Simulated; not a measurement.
## CH3F2ISi: molecular dynamics (part 1 of 2)

CH3F2ISi, computed with RKS BLYP/def2-SVP.

The geometry comes from this level: PBE0-D4/def2-TZVP. Figures and captions count atoms from 1; the log counts them from 0 in places.

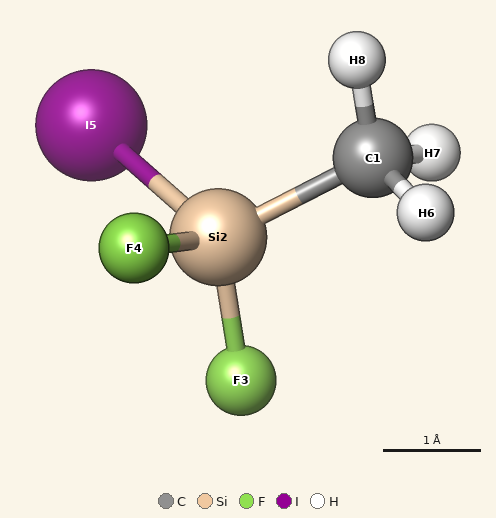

*The input geometry (ball-and-stick view, seen at a tilt; atoms are numbered from 1 in the order of the input).*

**Key numbers**

```tsv
quantity	value
outcome	finished
mean temperature over the second half	264 K
trajectory	30 steps, 30 fs
ensemble	nvt_nose_hoover
temperature in the input	500 K
time step	1 fs
potential energy (last step)	−22492.1332 eV
SCF solution under orbital rotations (last step)	stable
largest force (length of the vector) (last step)	2.999 eV/Å
dipole moment (last step)	2.74 D
hardware	4 threads of AMD EPYC, 23 GiB of memory available, shared host
wall time	13 s (CPU time 46 s)
peak memory	0.16 GiB
```

So short a trajectory is not equilibrated. The mean temperature stays far from the 500 K of the thermostat over the second half: the run isn't equilibrated.

**Input file**
```yaml
crystal:
  periodic: [false, false, false]
  atoms:
    - {symbol: C, position_ang: [-0.715029, -0.433123, 0.599569]}
    - {symbol: Si, position_ang: [0.623242, 0.182285, -0.496247]}
    - {symbol: F, position_ang: [2.042757, -0.225848, 0.077651]}
    - {symbol: F, position_ang: [0.514439, -0.480098, -1.931645]}
    - {symbol: I, position_ang: [0.592697, 2.584573, -0.777068]}
    - {symbol: H, position_ang: [-0.650452, -1.520872, 0.685604]}
    - {symbol: H, position_ang: [-0.623354, 0.005260, 1.594767]}
    - {symbol: H, position_ang: [-1.692199, -0.169177, 0.191570]}
basis:
  gaussian: {orbitals: def2-SVP}
hamiltonian: {xc: {name: BLYP}}
md: {timestep: 1 fs, n_steps: 30, ensemble: nvt_nose_hoover, temperature: 500, initial_velocities: maxwell_boltzmann, seed: 112}
```

Launched with:
```bash
dft run in.yaml --threads 4 --pin off --events-out ev --progress --plain --max-ram 10444MiB
```

**Output**
```
Functional definition: BLYP
  name "BLYP"
  cite "Becke, Phys. Rev. A 38, 3098 (1988) doi:10.1103/PhysRevA.38.3098"
  cite "Lee, Yang & Parr, Phys. Rev. B 37, 785 (1988) doi:10.1103/PhysRevB.37.785"
  parameter beta = 0.0042
  parameter a = 0.04918
  parameter b = 0.132
  parameter c = 0.2533
  parameter d = 0.349
  exchange = b88_x(beta = beta)
  correlation = lyp_c(a = a, b = b, c = c, d = d)
1140 factors; their error is unknown
mean field evaluation 1: about -22482.8099 eV, gradient 6.8e1 eV
mean field evaluation 2: about -22466.1927 eV, gradient 1.1e2 eV
mean field evaluation 4: about -22492.3154 eV, gradient 7.1e0 eV
mean field evaluation 8: about -22492.4263 eV, gradient 1.5e-1 eV
mean field evaluation 16: about -22492.3677 eV, gradient 2.1e-4 eV
mean field -22492.36767231 eV, -826.5792660831 hartree, gradient 7.3e-5 eV, S^2 0.000000; 0 other end points of the search recorded, 0 dependent functions left out
the calculation of the forces begins
reference -22492.36798724 eV, -826.5792776565 hartree; 33, 33 occupied and 68, 68 virtual orbitals, 1140 factors
md step     0: t =     0.00 fs  T =   500.0 K  F+E_penalty+E_count = -22492.36767231 eV  E_kin = 0.387780 eV  conserved = -22491.97989232 eV  (27 SCF iters)
these checks for a lower state are left out or cut short: starts, cluster_reference, orbital_swaps, neighbouring_geometries, increment
1140 factors; their error is unknown
mean field -22492.33917065 eV, -826.5782186662 hartree, gradient 1.7e-5 eV, S^2 0.000000; 0 other end points of the search recorded, 0 dependent functions left out
the calculation of the forces begins
reference -22492.33948517 eV, -826.5782302248 hartree; 33, 33 occupied and 68, 68 virtual orbitals, 1140 factors
md step     1: t =     1.00 fs  T =   466.0 K  F+E_penalty+E_count = -22492.33917065 eV  E_kin = 0.361437 eV  conserved = -22491.97773420 eV  (28 SCF iters)
[... from here on the SCF iterations and repeated set-up lines of each step are left out, up to the last step ...]
md step     2: t =     2.00 fs  T =   411.9 K  F+E_penalty+E_count = -22492.29492326 eV  E_kin = 0.319447 eV  conserved = -22491.97548257 eV  (29 SCF iters)
md step     3: t =     3.00 fs  T =   375.9 K  F+E_penalty+E_count = -22492.26735709 eV  E_kin = 0.291518 eV  conserved = -22491.97586038 eV  (30 SCF iters)
md step     4: t =     4.00 fs  T =   355.8 K  F+E_penalty+E_count = -22492.25287257 eV  E_kin = 0.275951 eV  conserved = -22491.97697134 eV  (29 SCF iters)
md step     5: t =     5.00 fs  T =   333.1 K  F+E_penalty+E_count = -22492.23514649 eV  E_kin = 0.258331 eV  conserved = -22491.97690675 eV  (30 SCF iters)
md step     6: t =     6.00 fs  T =   306.7 K  F+E_penalty+E_count = -22492.21369880 eV  E_kin = 0.237832 eV  conserved = -22491.97601391 eV  (29 SCF iters)
md step     7: t =     7.00 fs  T =   293.3 K  F+E_penalty+E_count = -22492.20217720 eV  E_kin = 0.227450 eV  conserved = -22491.97494359 eV  (29 SCF iters)
md step     8: t =     8.00 fs  T =   313.8 K  F+E_penalty+E_count = -22492.21758507 eV  E_kin = 0.243354 eV  conserved = -22491.97453781 eV  (31 SCF iters)
md step     9: t =     9.00 fs  T =   372.6 K  F+E_penalty+E_count = -22492.26480795 eV  E_kin = 0.288982 eV  conserved = -22491.97625449 eV  (31 SCF iters)
md step    10: t =    10.00 fs  T =   437.0 K  F+E_penalty+E_count = -22492.31741977 eV  E_kin = 0.338926 eV  conserved = -22491.97908199 eV  (29 SCF iters)
md step    11: t =    11.00 fs  T =   459.8 K  F+E_penalty+E_count = -22492.33516602 eV  E_kin = 0.356625 eV  conserved = -22491.97931511 eV  (30 SCF iters)
md step    12: t =    12.00 fs  T =   436.9 K  F+E_penalty+E_count = -22492.31467459 eV  E_kin = 0.338855 eV  conserved = -22491.97678616 eV  (29 SCF iters)
md step    13: t =    13.00 fs  T =   407.9 K  F+E_penalty+E_count = -22492.29077646 eV  E_kin = 0.316317 eV  conserved = -22491.97561550 eV  (29 SCF iters)
md step    14: t =    14.00 fs  T =   393.1 K  F+E_penalty+E_count = -22492.28051490 eV  E_kin = 0.304847 eV  conserved = -22491.97701538 eV  (30 SCF iters)
md step    15: t =    15.00 fs  T =   371.9 K  F+E_penalty+E_count = -22492.26491950 eV  E_kin = 0.288402 eV  conserved = -22491.97806055 eV  (30 SCF iters)
md step    16: t =    16.00 fs  T =   325.0 K  F+E_penalty+E_count = -22492.22769042 eV  E_kin = 0.252065 eV  conserved = -22491.97736152 eV  (30 SCF iters)
md step    17: t =    17.00 fs  T =   262.6 K  F+E_penalty+E_count = -22492.17766705 eV  E_kin = 0.203694 eV  conserved = -22491.97588688 eV  (30 SCF iters)
md step    18: t =    18.00 fs  T =   212.7 K  F+E_penalty+E_count = -22492.13741795 eV  E_kin = 0.164940 eV  conserved = -22491.97455390 eV  (29 SCF iters)
md step    19: t =    19.00 fs  T =   201.1 K  F+E_penalty+E_count = -22492.12791649 eV  E_kin = 0.155970 eV  conserved = -22491.97418287 eV  (30 SCF iters)
md step    20: t =    20.00 fs  T =   232.8 K  F+E_penalty+E_count = -22492.15389410 eV  E_kin = 0.180517 eV  conserved = -22491.97580136 eV  (30 SCF iters)
md step    21: t =    21.00 fs  T =   277.2 K  F+E_penalty+E_count = -22492.19066893 eV  E_kin = 0.214991 eV  conserved = -22491.97834468 eV  (29 SCF iters)
md step    22: t =    22.00 fs  T =   292.4 K  F+E_penalty+E_count = -22492.20234708 eV  E_kin = 0.226741 eV  conserved = -22491.97856427 eV  (30 SCF iters)
md step    23: t =    23.00 fs  T =   276.0 K  F+E_penalty+E_count = -22492.18695439 eV  E_kin = 0.214088 eV  conserved = -22491.97613370 eV  (31 SCF iters)
md step    24: t =    24.00 fs  T =   267.3 K  F+E_penalty+E_count = -22492.17881457 eV  E_kin = 0.207315 eV  conserved = -22491.97508207 eV  (31 SCF iters)
md step    25: t =    25.00 fs  T =   283.8 K  F+E_penalty+E_count = -22492.19309743 eV  E_kin = 0.220095 eV  conserved = -22491.97692573 eV  (30 SCF iters)
md step    26: t =    26.00 fs  T =   296.8 K  F+E_penalty+E_count = -22492.20428388 eV  E_kin = 0.230149 eV  conserved = -22491.97843749 eV  (30 SCF iters)
md step    27: t =    27.00 fs  T =   278.4 K  F+E_penalty+E_count = -22492.18902604 eV  E_kin = 0.215895 eV  conserved = -22491.97782877 eV  (30 SCF iters)
md step    28: t =    28.00 fs  T =   236.7 K  F+E_penalty+E_count = -22492.15458613 eV  E_kin = 0.183579 eV  conserved = -22491.97607684 eV  (30 SCF iters)
md step    29: t =    29.00 fs  T =   204.3 K  F+E_penalty+E_count = -22492.12749756 eV  E_kin = 0.158475 eV  conserved = -22491.97443009 eV  (31 SCF iters)
these checks for a lower state are left out or cut short: starts, cluster_reference, orbital_swaps, neighbouring_geometries, increment
1140 factors; their error is unknown
mean field -22492.13291394 eV, -826.5706388721 hartree, gradient 1.9e-5 eV, S^2 0.000000; 0 other end points of the search recorded, 0 dependent functions left out
the calculation of the forces begins
reference -22492.13322836 eV, -826.5706504267 hartree; 33, 33 occupied and 68, 68 virtual orbitals, 1140 factors
1140 factors; their error is unknown
mean field evaluation 256: about -22492.1955 eV, gradient 5.0e-1 eV
mean field -22492.13291394 eV, -826.5706388721 hartree, gradient 1.9e-5 eV, S^2 0.000000; 1 other end points of the search recorded, 0 dependent functions left out
the calculation of the forces begins
reference -22492.13322836 eV, -826.5706504267 hartree; 33, 33 occupied and 68, 68 virtual orbitals, 1140 factors
md step    30: t =    30.00 fs  T =   212.0 K  F+E_penalty+E_count = -22492.13291394 eV  E_kin = 0.164428 eV  conserved = -22491.97423189 eV  (29 SCF iters)
```

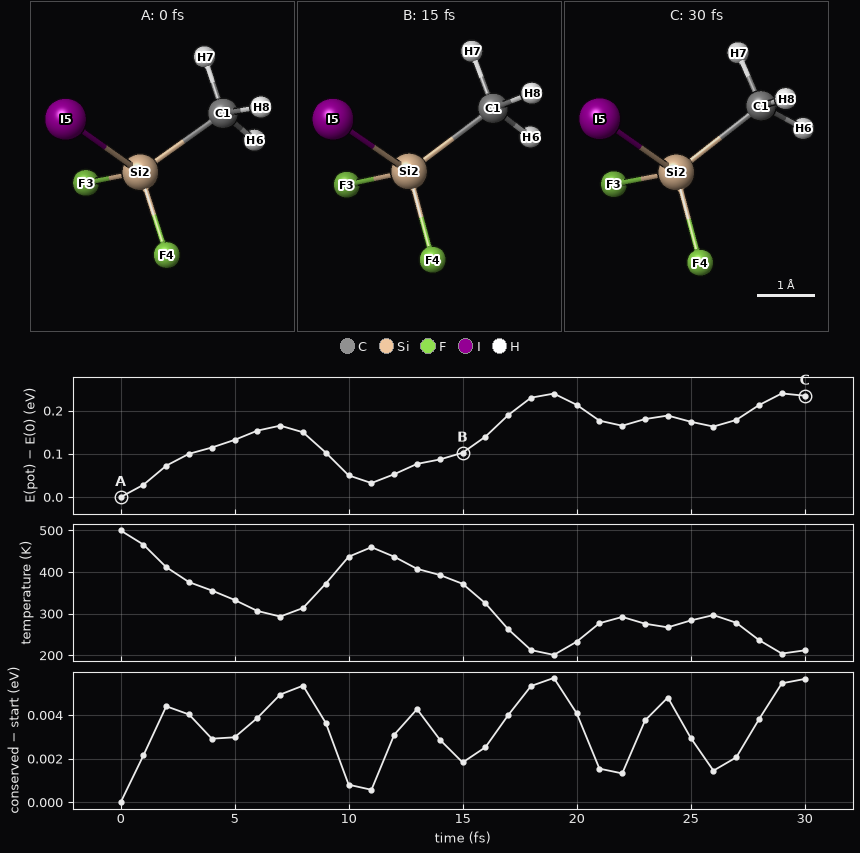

*Frames of the molecular dynamics (ball-and-stick, seen at a tilt) above the curves, on which the letters mark them.*

The trajectory kept here has 31 frames over 30 fs. The temperature starts at 500 K, ranges from 201 to 500 K and averages 264 K over the second half. The potential energy ends 0.235 eV above its first value. The conserved quantity stays within 0.0057 eV. After an unweighted best fit of the last frame on the first, the root-mean-square displacement is 0.17 Å.

```
Total energy: -22492.13322836 eV, -826.5706504267 hartree
Atom 0 at    -0.855777    -0.347167     0.662406 Å, force     2.221502    -1.801829     0.901658 eV/Å
Atom 1 at     0.605945     0.145185    -0.481748 Å, force    -1.064779    -0.396584    -1.670920 eV/Å
Atom 2 at     2.102606    -0.122080     0.013022 Å, force     0.887044    -0.630600     0.680226 eV/Å
Atom 3 at     0.572895    -0.556647    -2.024884 Å, force    -0.256254     0.549551     1.647250 eV/Å
Atom 4 at     0.594537     2.578155    -0.764517 Å, force    -0.172969     0.426214    -0.108897 eV/Å
Atom 5 at    -0.984036    -1.486599     0.793627 Å, force    -0.041846     1.176324    -0.609961 eV/Å
Atom 6 at    -0.585435    -0.030241     1.722681 Å, force    -0.521404     0.323898    -0.937524 eV/Å
Atom 7 at    -1.698910     0.136503     0.198170 Å, force    -1.051293     0.353026     0.098167 eV/Å
Dipole moment:    -0.379642    -0.162616     0.393149 e Å
```

**Trajectory as extended XYZ (Å, eV, eV/Å), 31 frames, from step=0 to step=30**
```
8
Properties=species:S:1:pos:R:3:forces:R:3 step=0 time_fs=0.0 energy=-22492.36767 temperature=500.0
C    -0.7150   -0.4331    0.5996    0.0167   0.0360  -0.0172
Si    0.6232    0.1823   -0.4962   -0.9496   0.7094   0.6325
F     2.0428   -0.2258    0.0777    1.5881  -0.4696   0.6684
F     0.5144   -0.4801   -1.9316   -0.1454  -0.7579  -1.6105
I     0.5927    2.5846   -0.7771   -0.0230   0.7213  -0.0737
H    -0.6505   -1.5209    0.6856    0.0115  -0.5465   0.0593
H    -0.6234    0.0053    1.5948    0.0142   0.1968   0.5164
H    -1.6922   -0.1692    0.1916   -0.5125   0.1105  -0.1752
8
Properties=species:S:1:pos:R:3:forces:R:3 step=1 time_fs=1.0 energy=-22492.33917 temperature=466.0
C    -0.7239   -0.4298    0.6048   -0.4024   0.6219  -0.7955
Si    0.6193    0.1820   -0.5017   -0.6807   0.7347   1.2127
F     2.0491   -0.2219    0.0753    1.2627  -0.3910   0.5551
F     0.5184   -0.4788   -1.9279   -0.1884  -0.9246  -1.9600
I     0.5928    2.5834   -0.7765   -0.0306   0.7484  -0.0852
H    -0.6489   -1.4989    0.7001   -0.0320  -1.1927  -0.0140
H    -0.6023   -0.0165    1.5956   -0.0785   0.4995   0.8218
H    -1.7127   -0.1522    0.1703    0.1497  -0.0964   0.2651
8
Properties=species:S:1:pos:R:3:forces:R:3 step=2 time_fs=2.0 energy=-22492.29492 temperature=411.9
C    -0.7332   -0.4261    0.6093   -0.6299   0.9122  -1.1573
Si    0.6152    0.1820   -0.5067   -0.3941   0.7404   1.7445
F     2.0562   -0.2182    0.0732    0.9201  -0.3105   0.4363
F     0.5222   -0.4780   -1.9251   -0.2240  -1.0704  -2.2626
I     0.5930    2.5823   -0.7760   -0.0384   0.7752  -0.0964
H    -0.6476   -1.4883    0.7144   -0.0929  -1.4206  -0.1062
H    -0.5819   -0.0335    1.6043   -0.1878   0.6424   0.8022
H    -1.7318   -0.1361    0.1517    0.6471  -0.2687   0.6394
8
Properties=species:S:1:pos:R:3:forces:R:3 step=3 time_fs=3.0 energy=-22492.26736 temperature=375.9
C    -0.7429   -0.4215    0.6129   -0.5405   0.7481  -1.0123
Si    0.6109    0.1822   -0.5112   -0.1031   0.7199   2.1989
F     2.0636   -0.2147    0.0713    0.5737  -0.2317   0.3179
F     0.5259   -0.4777   -1.9235   -0.2514  -1.1854  -2.4967
I     0.5931    2.5813   -0.7754   -0.0461   0.8018  -0.1071
H    -0.6472   -1.4914    0.7278   -0.1822  -1.1019  -0.2226
H    -0.5634   -0.0443    1.6207   -0.3309   0.6173   0.4425
H    -1.7447   -0.1226    0.1391    0.8804  -0.3679   0.8795
8
Properties=species:S:1:pos:R:3:forces:R:3 step=4 time_fs=4.0 energy=-22492.25287 temperature=355.8
C    -0.7531   -0.4164    0.6158   -0.1490   0.2369  -0.5187
Si    0.6066    0.1827   -0.5149    0.1796   0.6678   2.5512
F     2.0714   -0.2112    0.0696    0.2355  -0.1577   0.2049
F     0.5295   -0.4780   -1.9231   -0.2703  -1.2607  -2.6434
I     0.5933    2.5803   -0.7749   -0.0537   0.8281  -0.1172
H    -0.6486   -1.5050    0.7390   -0.2862  -0.4249  -0.3446
H    -0.5480   -0.0492    1.6413   -0.4919   0.4915  -0.0930
H    -1.7492   -0.1127    0.1349    0.8360  -0.3810   0.9607
8
Properties=species:S:1:pos:R:3:forces:R:3 step=5 time_fs=5.0 energy=-22492.23515 temperature=333.1
C    -0.7633   -0.4111    0.6181    0.4661  -0.3873   0.0879
Si    0.6023    0.1834   -0.5177    0.4425   0.5811   2.7831
F     2.0793   -0.2079    0.0680   -0.0849  -0.0905   0.1012
F     0.5329   -0.4790   -1.9241   -0.2815  -1.2897  -2.6891
I     0.5934    2.5793   -0.7744   -0.0610   0.8536  -0.1260
H    -0.6527   -1.5226    0.7469   -0.3760   0.2925  -0.4408
H    -0.5373   -0.0494    1.6610   -0.6320   0.3451  -0.5953
H    -1.7457   -0.1063    0.1400    0.5269  -0.3047   0.8788
8
Properties=species:S:1:pos:R:3:forces:R:3 step=6 time_fs=6.0 energy=-22492.21370 temperature=306.7
C    -0.7733   -0.4061    0.6206    1.2095  -0.9478   0.6302
Si    0.5982    0.1843   -0.5195    0.6753   0.4606   2.8842
F     2.0872   -0.2046    0.0664   -0.3805  -0.0318   0.0098
F     0.5362   -0.4806   -1.9265   -0.2862  -1.2697  -2.6277
I     0.5936    2.5785   -0.7739   -0.0678   0.8777  -0.1334
H    -0.6604   -1.5375    0.7506   -0.4289   0.8282  -0.4886
H    -0.5327   -0.0464    1.6751   -0.7151   0.2288  -0.9235
H    -1.7371   -0.1029    0.1535   -0.0062  -0.1461   0.6490
8
Properties=species:S:1:pos:R:3:forces:R:3 step=7 time_fs=7.0 energy=-22492.20218 temperature=293.3
C    -0.7822   -0.4019    0.6236    1.9335  -1.3459   0.9796
Si    0.5943    0.1854   -0.5204    0.8715   0.3114   2.8537
F     2.0948   -0.2013    0.0649   -0.6465   0.0175  -0.0677
F     0.5393   -0.4829   -1.9302   -0.2863  -1.2018  -2.4618
I     0.5937    2.5777   -0.7733   -0.0738   0.8996  -0.1391
H    -0.6722   -1.5444    0.7496   -0.4361   1.0924  -0.4810
H    -0.5349   -0.0411    1.6802   -0.7195   0.1649  -1.0138
H    -1.7286   -0.1009    0.1731   -0.6428   0.0619   0.3301
8
Properties=species:S:1:pos:R:3:forces:R:3 step=8 time_fs=8.0 energy=-22492.21758 temperature=313.8
C    -0.7896   -0.3987    0.6273    2.3891  -1.4947   1.0002
Si    0.5907    0.1865   -0.5203    1.0287   0.1409   2.7011
F     2.1022   -0.1980    0.0633   -0.8804   0.0571  -0.1309
F     0.5424   -0.4858   -1.9351   -0.2837  -1.0909  -2.2021
I     0.5938    2.5770   -0.7729   -0.0786   0.9187  -0.1430
H    -0.6881   -1.5409    0.7440   -0.3979   1.0624  -0.4196
H    -0.5440   -0.0342    1.6757   -0.6366   0.1621  -0.8460
H    -1.7262   -0.0983    0.1960   -1.1407   0.2445   0.0402
```
